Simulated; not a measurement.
**Run report: InTe, elastic-constant calculation**

System: InTe (Fm-3m, 2 atoms in the cell).
Method: DFT, PBEsol, plane waves, PAW, no spin polarisation.

The structure derives from an entry of the Crystallography Open Database. Figures and captions count atoms from 1; the log counts them from 0 in places.

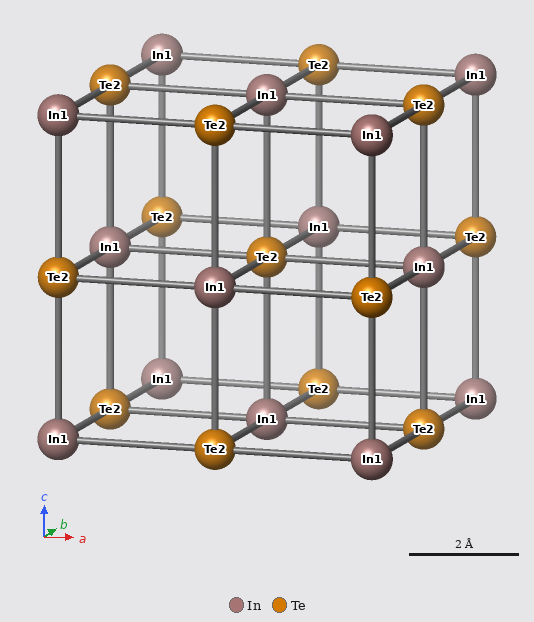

*The structure (ball-and-stick view of the cell 4 times as large as that of the calculation, set on its symmetry axes, seen slightly off an axis; atoms are numbered from 1 in the order of the input).*

Near neighbours in the crystal (not all of them lie inside the picture): In has 6 Te at 3.04 Å; Te has 6 In at 3.04 Å.

**The input**
```yaml
crystal:
  lattice:
    - [0.0, 3.04245352526, 3.04245352526]
    - [3.04245352526, 0.0, 3.04245352526]
    - [3.04245352526, 3.04245352526, 0.0]
  atoms:
    - { symbol: In, position: [0.0, 0.0, 0.0] }
    - { symbol: Te, position: [0.5, 0.5, 0.5] }
kpoints:
  mp_grid: { grid: [14, 14, 14], shift: [0.5, 0.5, 0.5] }
scf:
  occupations: { method: fermi_dirac, width: 0.1 }
hamiltonian:
  xc: pbesol
  pseudopotentials: { kind: paw }
elastic:
  mode: relaxed_ion
  stencil: two_point
  amplitude: 0.005
accuracy: medium
```

Launch command:
```bash
dft run input.yaml --threads 1 --pin off --max-ram 2560MiB --backend cpu --events-out ev --progress --plain --runs-dir out
```

**Output**
```
Warning: crystal.symmetry: narrowed to the stabiliser of the k-point mesh — unitary ops 48 → 12; excluded 36 operations that carry a point of the 14×14×14 mesh (shift [0.5, 0.5, 0.5]) off the mesh (the run samples exactly the mesh kpoints.mp_grid names, as under crystal.symmetry.detect: false, and its converged state has the mesh's symmetry, not the crystal's; ε∞, the Born charges and the force constants of a linear response (`dielectric:` by the response, `phonons.method: dfpt`) are averaged over those of the crystal's operations that the state keeps within a tolerance, where `mesh_tensors`, `unaveraged_element` or `gamma_mean_max_change_ev_ang2` stands beside them; a row that `dielectric.field_direction` solves alone is averaged likewise, with nothing beside; a Γ-centred mesh of equal divisions is mapped onto itself by every operation and keeps the whole group, as does a half-shifted one under kpoints.further_shifts: images)
Engine: dft, x86_64-unknown-linux-gnu
Pseudopotentials: kind: paw
Pseudopotential: In, paw, valence charge 13, recommended cutoff 420 eV (normal), In.paw
Pseudopotential: Te, paw, valence charge 16, recommended cutoff 420 eV (normal), Te.paw
Functional definition: PBEsol
  exchange = pbesol_x
  correlation = pbesol_c
Crystal: 2 atoms, lattice volume = 56.325 Å³
Basis set: ecut = 420 eV, 1067 PW (Γ), exchange–correlation on 60×60×60 points (8 copies of the dense FFT grid, shifted against one another)
Bands: 19, of which v1, the nominal top of the filled ones, is band 15 counted from 1 (14 counted from 0)
Symmetry: 12 space group operations
k-points: 280 of 2744
Non-local potential: In, projectors of the file, l = 0: 2, l = 1: 2, l = 2: 2, l = 3: 2
Non-local potential: Te, projectors of the file, l = 0: 2, l = 1: 2, l = 2: 2, l = 3: 2
PAW form: soft (Blöchl's): semilocal exchange-correlation on the pseudo side does not see the compensation charge
PAW frozen core: In, regenerated for the run's functional, and the local potential with it (the file was generated under x = pbe(κ = 0.804, μ = 0.2195149727645171), c = pbe(β = 0.06672455060314922))
PAW frozen core: Te, regenerated for the run's functional, and the local potential with it (the file was generated under x = pbe(κ = 0.804, μ = 0.2195149727645171), c = pbe(β = 0.06672455060314922))
PAW one-centre angular grid: In, 590 points (default); XC on 64 Gauss nodes
PAW one-centre angular grid: Te, 590 points (default); XC on 64 Gauss nodes
Initial density: superposition of atomic densities (neutral atoms: chi_scale 0, normalization atom), corrected by the library's trained network
Initial wavefunctions: pseudopotential atomic-orbital guess
Functional: x = pbesol(κ = 0.804, μ = 0.12345679012345678), c = pbesol(β = 0.046)
SCF iter   1: F=—  HF=-12427.501472 eV  |F-HF|=—  |Δ(HF+E_count)|=         —  Δρ=2.94e-3  dr2=5.88e-3  ethr=1.77e-3  ⟨swp⟩=5.8  Hψ=26824  notcnv=0
preconditioner: auto → Kerker (q_TF=auto, 2.443 Å⁻¹)  [metal: Δε(μ)=0.013 eV  Ē_g=14.408 eV  σ=0.100 eV  W_gap=0.03  n_scr=14 (ndim 8)  ℏωp=21.6 eV  f_vac=0.007  D(μ)=0.79/eV (n_scr^D=0)]
SCF iter   2: F=—  HF=-12427.497946 eV  |F-HF|=—  |Δ(HF+E_count)|=   3.53e-3  Δρ=1.81e-3  dr2=2.65e-3  ethr=2.03e-5  ⟨swp⟩=2.4  Hψ=9826  notcnv=0
SCF iter   3: F=—  HF=-12427.497452 eV  |F-HF|=—  |Δ(HF+E_count)|=   4.94e-4  Δρ=7.07e-4  dr2=1.85e-4  ethr=9.14e-6  ⟨swp⟩=2.0  Hψ=9390  notcnv=0
SCF iter   4: F=—  HF=-12427.497329 eV  |F-HF|=—  |Δ(HF+E_count)|=   1.23e-4  Δρ=2.72e-4  dr2=7.33e-5  ethr=6.38e-7  ⟨swp⟩=2.0  Hψ=9401  notcnv=0
SCF iter   5: F=—  HF=-12427.497331 eV  |F-HF|=—  |Δ(HF+E_count)|=   2.46e-6  Δρ=1.66e-4  dr2=2.29e-5  ethr=2.53e-7  ⟨swp⟩=1.0  Hψ=5333  notcnv=0
SCF iter   6: F=—  HF=-12427.497326 eV  |F-HF|=—  |Δ(HF+E_count)|=   5.11e-6  Δρ=3.35e-5  dr2=1.06e-6  ethr=7.90e-8  ⟨swp⟩=3.0  Hψ=9515  notcnv=0
SCF iter   7: F=—  HF=-12427.497327 eV  |F-HF|=—  |Δ(HF+E_count)|=   1.01e-6  Δρ=5.02e-6  dr2=1.53e-8  ethr=3.67e-9  ⟨swp⟩=2.0  Hψ=9396  notcnv=0
SCF iter   8: F=—  HF=-12427.497327 eV  |F-HF|=—  |Δ(HF+E_count)|=   2.65e-9  Δρ=6.86e-7  dr2=2.95e-10  ethr=5.27e-11  ⟨swp⟩=3.0  Hψ=8271  notcnv=0
SCF iter   9: F=—  HF=-12427.497327 eV  |F-HF|=—  |Δ(HF+E_count)|=  5.64e-11  Δρ=1.05e-7  dr2=3.29e-12  ethr=1.02e-12  ⟨swp⟩=2.0  Hψ=9392  notcnv=0
SCF iter  10: F=-12427.497327 eV  HF=-12427.497327 eV  |F-HF|=3.64e-12  |Δ(HF+E_count)|=  7.28e-12  Δρ=1.32e-8  dr2=8.76e-14  ethr=1.00e-12  ⟨swp⟩=4.0  Hψ=23551  notcnv=0
SCF 1 converged in 10 iterations: F = -12427.497327 eV  dr2 = 8.76e-14
  greatest PAW one-centre occupation: 0.998 electrons in one spin orbital (limit 2), on the Te atom at site 1 (counted from 0), in its partial waves of l = 2
Crystal: 2 atoms, lattice volume = 56.043 Å³
Symmetry: 4 space group operations
k-points: 735 of 2744
Initial density: handed on by an earlier stage of this run
Initial wavefunctions: those handed on with the density
iter 1 solved again at ethr=1.51e-7 eV; its pass at ethr=3.10e-3 eV (dr2=4.37e-5 eV) is discarded
SCF iter   1: F=—  HF=-12427.493346 eV  |F-HF|=—  |Δ(HF+E_count)|=         —  Δρ=2.05e-4  dr2=1.86e-5  ethr=1.51e-7  ⟨swp⟩=3.0  Hψ=89638  notcnv=0
preconditioner: auto → Kerker (q_TF=auto, 2.445 Å⁻¹)  [metal: Δε(μ)=0.006 eV  Ē_g=14.473 eV  σ=0.100 eV  W_gap=0.02  n_scr=14 (ndim 8)  ℏωp=21.6 eV  f_vac=0.001  D(μ)=0.79/eV (n_scr^D=0)]
SCF iter   2: F=—  HF=-12427.493345 eV  |F-HF|=—  |Δ(HF+E_count)|=   1.46e-6  Δρ=1.31e-4  dr2=8.00e-6  ethr=6.42e-8  ⟨swp⟩=1.0  Hψ=13965  notcnv=0
SCF iter   3: F=—  HF=-12427.493344 eV  |F-HF|=—  |Δ(HF+E_count)|=   6.64e-7  Δρ=1.55e-5  dr2=2.11e-7  ethr=2.76e-8  ⟨swp⟩=1.5  Hψ=16258  notcnv=0
SCF iter   4: F=—  HF=-12427.493344 eV  |F-HF|=—  |Δ(HF+E_count)|=   5.17e-8  Δρ=5.52e-6  dr2=2.77e-8  ethr=7.27e-10  ⟨swp⟩=2.2  Hψ=20067  notcnv=0
SCF iter   5: F=—  HF=-12427.493344 eV  |F-HF|=—  |Δ(HF+E_count)|=   2.43e-9  Δρ=1.63e-6  dr2=2.22e-9  ethr=9.54e-11  ⟨swp⟩=2.0  Hψ=24662  notcnv=0
SCF iter   6: F=—  HF=-12427.493344 eV  |F-HF|=—  |Δ(HF+E_count)|=  7.44e-10  Δρ=4.33e-7  dr2=1.40e-10  ethr=7.65e-12  ⟨swp⟩=2.0  Hψ=24289  notcnv=0
SCF iter   7: F=—  HF=-12427.493344 eV  |F-HF|=—  |Δ(HF+E_count)|=  4.91e-11  Δρ=8.67e-8  dr2=4.07e-12  ethr=4.82e-13 (applied; sched 1.00e-12)  ⟨swp⟩=2.9  Hψ=25241  notcnv=0
SCF iter   8: F=—  HF=-12427.493344 eV  |F-HF|=—  |Δ(HF+E_count)|=  3.64e-12  Δρ=2.67e-8  dr2=3.42e-13  ethr=1.40e-14 (applied; sched 1.00e-12)  ⟨swp⟩=2.0  Hψ=20843  notcnv=0
SCF iter   9: F=-12427.493344 eV  HF=-12427.493344 eV  |F-HF|=1.82e-12  |Δ(HF+E_count)|=  1.82e-12  Δρ=6.90e-9  dr2=2.96e-14  ethr=1.00e-12  ⟨swp⟩=5.0  Hψ=47757  notcnv=0
SCF 2 converged in 9 iterations: F = -12427.493344 eV  dr2 = 2.96e-14
Crystal: 2 atoms, lattice volume = 56.607 Å³
Basis set: ecut = 420 eV, 1091 PW (Γ), exchange–correlation on 60×60×60 points (8 copies of the dense FFT grid, shifted against one another)
iter 1 solved again at ethr=6.17e-10 eV; its pass at ethr=3.10e-3 eV (dr2=1.79e-7 eV) is discarded
SCF iter   1: F=—  HF=-12427.500358 eV  |F-HF|=—  |Δ(HF+E_count)|=         —  Δρ=9.94e-5  dr2=1.86e-7  ethr=6.17e-10  ⟨swp⟩=2.8  Hψ=81687  notcnv=0
preconditioner: auto → Kerker (q_TF=auto, 2.441 Å⁻¹)  [metal: Δε(μ)=0.003 eV  Ē_g=14.430 eV  σ=0.100 eV  W_gap=0.01  n_scr=14 (ndim 8)  ℏωp=21.5 eV  f_vac=0.003  D(μ)=0.80/eV (n_scr^D=0)]
SCF iter   2: F=—  HF=-12427.500371 eV  |F-HF|=—  |Δ(HF+E_count)|=   1.35e-5  Δρ=5.05e-5  dr2=5.52e-8  ethr=6.17e-10  ⟨swp⟩=1.0  Hψ=13965  notcnv=0
SCF iter   3: F=—  HF=-12427.500376 eV  |F-HF|=—  |Δ(HF+E_count)|=   4.61e-6  Δρ=1.41e-6  dr2=7.49e-10  ethr=1.90e-10  ⟨swp⟩=1.7  Hψ=14572  notcnv=0
SCF iter   4: F=—  HF=-12427.500376 eV  |F-HF|=—  |Δ(HF+E_count)|=   2.09e-9  Δρ=4.25e-7  dr2=1.80e-11  ethr=2.58e-12  ⟨swp⟩=2.8  Hψ=24574  notcnv=0
SCF iter   5: F=—  HF=-12427.500376 eV  |F-HF|=—  |Δ(HF+E_count)|=  2.47e-10  Δρ=6.58e-8  dr2=1.42e-12  ethr=6.20e-14 (applied; sched 1.00e-12)  ⟨swp⟩=2.0  Hψ=24532  notcnv=0
SCF iter   6: F=—  HF=-12427.500376 eV  |F-HF|=—  |Δ(HF+E_count)|=  3.64e-12  Δρ=1.47e-8  dr2=1.13e-13  ethr=4.90e-15 (applied; sched 1.00e-12)  ⟨swp⟩=2.5  Hψ=20335  notcnv=0
SCF iter   7: F=-12427.500376 eV  HF=-12427.500376 eV  |F-HF|=7.28e-12  |Δ(HF+E_count)|=  3.64e-12  Δρ=4.67e-9  dr2=1.57e-14  ethr=1.00e-12  ⟨swp⟩=4.0  Hψ=45284  notcnv=0
SCF 3 converged in 7 iterations: F = -12427.500376 eV  dr2 = 1.57e-14
iter 1 solved again at ethr=4.61e-8 eV; its pass at ethr=3.10e-3 eV (dr2=1.34e-5 eV) is discarded
SCF iter   1: F=—  HF=-12427.497364 eV  |F-HF|=—  |Δ(HF+E_count)|=         —  Δρ=7.32e-5  dr2=3.35e-6  ethr=4.61e-8  ⟨swp⟩=3.1  Hψ=87063  notcnv=0
preconditioner: auto → Kerker (q_TF=auto, 2.443 Å⁻¹)  [metal: Δε(μ)=0.006 eV  Ē_g=14.451 eV  σ=0.100 eV  W_gap=0.01  n_scr=14 (ndim 8)  ℏωp=21.6 eV  f_vac=0.003  D(μ)=0.79/eV (n_scr^D=0)]
SCF iter   2: F=—  HF=-12427.497364 eV  |F-HF|=—  |Δ(HF+E_count)|=   2.88e-7  Δρ=4.73e-5  dr2=1.64e-6  ethr=1.16e-8  ⟨swp⟩=1.0  Hψ=13966  notcnv=0
SCF iter   3: F=—  HF=-12427.497364 eV  |F-HF|=—  |Δ(HF+E_count)|=   2.58e-7  Δρ=8.20e-6  dr2=4.17e-8  ethr=5.67e-9  ⟨swp⟩=2.0  Hψ=17261  notcnv=0
SCF iter   4: F=—  HF=-12427.497364 eV  |F-HF|=—  |Δ(HF+E_count)|=   3.41e-9  Δρ=1.93e-6  dr2=3.25e-9  ethr=1.44e-10  ⟨swp⟩=2.4  Hψ=20673  notcnv=0
SCF iter   5: F=—  HF=-12427.497364 eV  |F-HF|=—  |Δ(HF+E_count)|=  9.09e-11  Δρ=6.40e-7  dr2=2.36e-10  ethr=1.12e-11  ⟨swp⟩=2.1  Hψ=23907  notcnv=0
SCF iter   6: F=—  HF=-12427.497364 eV  |F-HF|=—  |Δ(HF+E_count)|=  5.46e-11  Δρ=2.05e-7  dr2=1.84e-11  ethr=8.15e-13 (applied; sched 1.00e-12)  ⟨swp⟩=2.0  Hψ=24661  notcnv=0
SCF iter   7: F=—  HF=-12427.497364 eV  |F-HF|=—  |Δ(HF+E_count)|=  9.09e-12  Δρ=3.21e-8  dr2=4.78e-13  ethr=6.36e-14 (applied; sched 1.00e-12)  ⟨swp⟩=2.0  Hψ=24673  notcnv=0
SCF iter   8: F=-12427.497364 eV  HF=-12427.497364 eV  |F-HF|=0.00e0  |Δ(HF+E_count)|=  1.82e-12  Δρ=9.56e-9  dr2=4.42e-14  ethr=1.00e-12  ⟨swp⟩=5.0  Hψ=49560  notcnv=0
SCF 4 converged in 8 iterations: F = -12427.497364 eV  dr2 = 4.42e-14
iter 1 solved again at ethr=1.20e-11 eV; its pass at ethr=3.10e-3 eV (dr2=3.47e-9 eV) is discarded
SCF iter   1: F=—  HF=-12427.497186 eV  |F-HF|=—  |Δ(HF+E_count)|=         —  Δρ=2.38e-6  dr2=3.55e-9  ethr=1.20e-11  ⟨swp⟩=3.1  Hψ=88132  notcnv=0
preconditioner: auto → Kerker (q_TF=auto, 2.443 Å⁻¹)  [metal: Δε(μ)=0.004 eV  Ē_g=14.451 eV  σ=0.100 eV  W_gap=0.01  n_scr=14 (ndim 8)  ℏωp=21.6 eV  f_vac=0.003  D(μ)=0.80/eV (n_scr^D=0)]
SCF iter   2: F=—  HF=-12427.497187 eV  |F-HF|=—  |Δ(HF+E_count)|=   1.22e-7  Δρ=1.56e-6  dr2=1.70e-9  ethr=1.20e-11  ⟨swp⟩=1.0  Hψ=13965  notcnv=0
SCF iter   3: F=—  HF=-12427.497187 eV  |F-HF|=—  |Δ(HF+E_count)|=  2.96e-10  Δρ=2.82e-7  dr2=5.65e-11  ethr=5.85e-12  ⟨swp⟩=2.0  Hψ=17164  notcnv=0
SCF iter   4: F=—  HF=-12427.497187 eV  |F-HF|=—  |Δ(HF+E_count)|=  1.46e-11  Δρ=9.58e-8  dr2=6.66e-12  ethr=1.95e-13 (applied; sched 1.00e-12)  ⟨swp⟩=2.4  Hψ=20622  notcnv=0
SCF iter   5: F=—  HF=-12427.497187 eV  |F-HF|=—  |Δ(HF+E_count)|=    0.00e0  Δρ=1.71e-8  dr2=1.97e-13  ethr=2.30e-14 (applied; sched 1.00e-12)  ⟨swp⟩=2.4  Hψ=24764  notcnv=0
SCF iter   6: F=-12427.497187 eV  HF=-12427.497187 eV  |F-HF|=0.00e0  |Δ(HF+E_count)|=  7.28e-12  Δρ=5.11e-9  dr2=1.64e-14  ethr=1.00e-12  ⟨swp⟩=4.6  Hψ=46058  notcnv=0
SCF 5 converged in 6 iterations: F = -12427.497187 eV  dr2 = 1.64e-14
SCF converged after 10 iterations
Free energy (F): -12427.497327 eV
Harris-Foulkes:  -12427.497327 eV  (|F-HF|=3.64e-12)
Internal energy: -12427.470631 eV  (E = F + TS)
E sigma→0 (E₀):  -12427.483979 eV
Entropy (-TS):   -0.026696 eV (-13.348 meV/atom)
Fermi energy:    10.335943 eV
--- Per-component energies (eV) ---
  E_band       = -265.920369
  E_kinetic    = 424.242543
  E_local      = -2266.408614  (includes V_loc(G=0)·N_el)
  E_nonlocal   = 60.408703
  E_hartree    = 1200.975659
  E_xc         = -338.007162
  E_vxc        = -205.448117  (∫ρ·V_xc dr)
  E_paw        = -8667.306400  (= ΣΔE_a)
  E_vpaw       = -680.666044  (= ΣTr[D̂ρ^β])
  E_aug_tail   = -0.000164  (compensation charges beyond the density's cutoff)
  E_ewald      = -2841.985913
  E_core_change = 0.610718  (= ΣΔE_core)
  E_smearing   = -0.026696  (= −TS)
  E_closure    = 0.000000  (closes the sum)
  Σ components = -12427.497327   (vs F -12427.497327, Δ=0.00e0)
--- Forces (eV/Å), atoms counted from 1 ---
  atom   1  In    -0.00000000     0.00000000    -0.00000000
  atom   2  Te     0.00000000    -0.00000000    -0.00000000
  max |Σ_I F_I| component: 2.73e-29 eV/Å
--- Stress (GPa, compression-positive) ---
        1.992448      -0.050694      -0.050694
       -0.050694       1.992448      -0.050694
       -0.050694      -0.050694       1.992448
  P = ⅓ Tr σ = 1.9924 GPa (19.924 kbar)
--- Band table (eV; the first three rows and the last of 280) ---
  k-point 0: bands = ["-26.7393", "-26.7393", "-26.7348", "-26.7348", "-26.7340", "-4.3626", "-4.3626", "-4.3356", "-4.3348", "-4.3348", "-2.5746", "7.8878", "8.6322", "8.6322", "8.9496", "15.4724", "15.5651", "15.5651", "15.9064"]
  k-point 1: bands = ["-26.7392", "-26.7392", "-26.7348", "-26.7347", "-26.7340", "-4.3663", "-4.3635", "-4.3356", "-4.3334", "-4.3329", "-2.5140", "7.1631", "8.5286", "8.7008", "9.6398", "14.9099", "14.9968", "15.1822", "15.9404"]
  k-point 2: bands = ["-26.7392", "-26.7392", "-26.7346", "-26.7346", "-26.7338", "-4.3728", "-4.3685", "-4.3357", "-4.3294", "-4.3283", "-2.3664", "6.2067", "8.4854", "8.7742", "10.3793", "14.1315", "14.2154", "14.7101", "15.9828"]
  k-point 279: bands = ["-26.7391", "-26.7390", "-26.7335", "-26.7335", "-26.7334", "-4.4108", "-4.4005", "-4.3380", "-4.3052", "-4.3030", "-1.2711", "3.1364", "8.4470", "8.8028", "11.3827", "11.8131", "12.3897", "13.5881", "18.5823"]
--- Elastic constants: 2 strain directions × 2 members + reference (group order 12) ---
  dense FFT box of the reference and of every strained cell: 30×30×30
  strains applied: 11, 23; error gains: componentwise 1.00 (the most a stress slope's error grows in a printed constant), spectral 1.73 (1 for all six strains in a standard setting)
  C = ∂σ_k/∂η_j (tension-positive GPa; Voigt order 11 22 33 23 13 12):
       106.624     33.266     33.266     -0.198     -0.174     -0.174
        33.266    106.624     33.266     -0.174     -0.198     -0.174
        33.266     33.266    106.624     -0.174     -0.174     -0.198
        -0.254     -0.230     -0.230     11.096     -0.082     -0.082
        -0.230     -0.254     -0.230     -0.082     11.096     -0.082
        -0.230     -0.230     -0.254     -0.082     -0.082     11.096
  reference stress σ⁰ (GPa):     -1.992     -1.992     -1.992      0.051      0.051      0.051
  C* (energy form; C + prestress term) asymmetry max|C*_kj − C*_jk| = 5.401e-3 GPa — a small one proves nothing (zero by symmetry where the batch's group is 432, −43m or m−3m); a large one is finite-difference/SCF noise where every solve meets its electron count
  moduli (Voigt/Reuss/Hill, GPa): K = 57.72/57.71/57.71   G = 21.33/15.39/18.36   E = 49.79   ν = 0.356
  mechanically stable: yes (min eigenvalue of sym C = 10.93 GPa)
  strain η (Voigt 11):  stress-route row diagonal C_11 = 106.62 GPa, energy-path curvature d²(F+E_count+ΔE)/dδ²/Ω₀ = 106.61 GPa
         δ    σ_11 (GPa)             F (eV)   n_scf  n_hpsi   n_pw
    -5.000e-3      -2.5472      -12427.4933443       9  296578   1112   relax 0 steps, max|allowed force component| 7.89e-31 eV/Å
     5.000e-3      -1.4810      -12427.5003757       7  238821   1125   relax 0 steps, max|allowed force component| 3.16e-30 eV/Å
  strain η (Voigt 23):  stress-route row diagonal C_44 = 11.10 GPa, energy-path curvature d²(F+E_count+ΔE)/dδ²/Ω₀ = 12.09 GPa
         δ    σ_23 (GPa)             F (eV)   n_scf  n_hpsi   n_pw
    -5.000e-3      -0.0053      -12427.4973638       8  275622   1120   relax 0 steps, max|allowed force component| 7.02e-29 eV/Å
     5.000e-3       0.1056      -12427.4971866       6  224551   1120   relax 0 steps, max|allowed force component| 3.79e-29 eV/Å
```

**File elastic.tsv**
```
# convention: tension-positive GPa; Voigt order 11 22 33 23 13 12; engineering shear strains; stresses and constants hold the Pulay correction, whose part of sigma0, of c and of each member's stress the lines and columns named pulay_correction_..._gpa give (of
# sigma0_gpa = -1.9924481621e0 -1.9924481621e0 -1.9924481621e0 5.0693588551e-2 5.0693588551e-2 5.0693588551e-2
# pulay_correction_sigma0_gpa = -3.7050421747e-2 -3.7050421747e-2 -3.7050421747e-2 7.0719828371e-7 7.0719828371e-7 7.0719828371e-7
# c_energy_asymmetry_gpa = 5.4008751339e-3
# group_order = 12
# error_gain_componentwise = 1.0000000000e0	error_gain_spectral = 1.7320508076e0
# k_voigt_gpa = 5.7718386971e1	k_reuss_gpa = 5.7706305158e1	k_hill_gpa = 5.7712346064e1
# g_voigt_gpa = 2.1329109754e1	g_reuss_gpa = 1.5387164673e1	g_hill_gpa = 1.8358137214e1
# youngs_gpa = 4.9794573109e1	poisson = 3.5619895769e-1
# min_eigenvalue_gpa = 1.0930071613e1	stable = true
# k	c_k1_gpa	c_k2_gpa	c_k3_gpa	c_k4_gpa	c_k5_gpa	c_k6_gpa	c_energy_k1_gpa	c_energy_k2_gpa	c_energy_k3_gpa	c_energy_k4_gpa	c_energy_k5_gpa	c_energy_k6_gpa	pulay_correction_c_k1_gpa	pulay_correction_c_k2_gpa	pulay_correction_c_k3_gpa	pulay_correction_c_k4_gpa	pu
```

**Key numbers**

```json
{"quantity": "outcome", "value": "converged"}
{"quantity": "space group (tolerance 0.01 Å)", "value": "Fm-3m (225)"}
{"quantity": "electrons treated", "value": "29"}
{"quantity": "free energy", "value": "−12427.4973 eV"}
{"quantity": "Fermi energy", "value": "10.336 eV"}
{"quantity": "pressure", "value": "1.99 GPa"}
{"quantity": "largest force (length of the vector)", "value": "under 0.001 eV/Å"}
{"quantity": "hardware", "value": "1 thread of Intel Xeon (Sapphire Rapids), 16 GiB of memory available, shared host"}
{"quantity": "wall time", "value": "2 min"}
{"quantity": "peak memory", "value": "0.99 GiB"}
```

**Notes**

Settings chosen away from the usual ones: accuracy = "medium", kpoints.mp_grid.shift = [0.5, 0.5, 0.5]. The program warns: the k-point mesh lowers the symmetry that the run can use.
